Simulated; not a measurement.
# How much light CdWO₄ reflects

CdWO₄, monoclinic, space group P2/c (No. 13), a = 5.040 Å, b = 5.870 Å, c = 5.084 Å and β = 91.5°. The response was computed with PBEsol and spin–orbit coupling, from independent transitions between the bands, on a mesh of 4 × 4 × 4 k-points with the bands interpolated in between, with Gaussian lines of 0.17 eV full width. The curve follows from the dielectric function for the field along x.

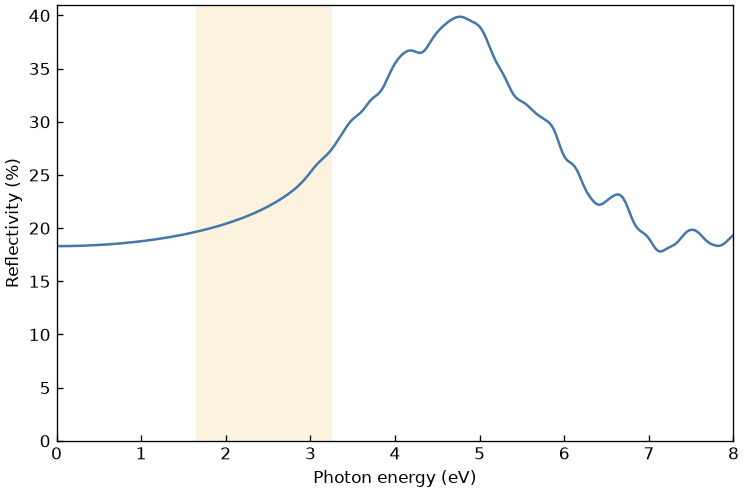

At normal incidence a surface in air reflects 20.4 % of light of 2.0 eV. In the range shown reflectivity peaks at 4.8 eV with 40 %. Visible light is shaded.

Excitons are missing, so measured absorption is stronger near its onset. Local fields are left out too. PBEsol as a rule gives too small a gap, so direct absorption probably starts at a higher energy in the real crystal.

Cost of the run (SCF, optical response and bands, PBEsol, spin-orbit, CdWO4, 12 atoms, k-mesh 4×3×4, cutoff 420 eV, dense mesh 4×4×4): 2.8 min of wall time on 8 threads of AMD EPYC 9B45 (Zen 5), shared host.
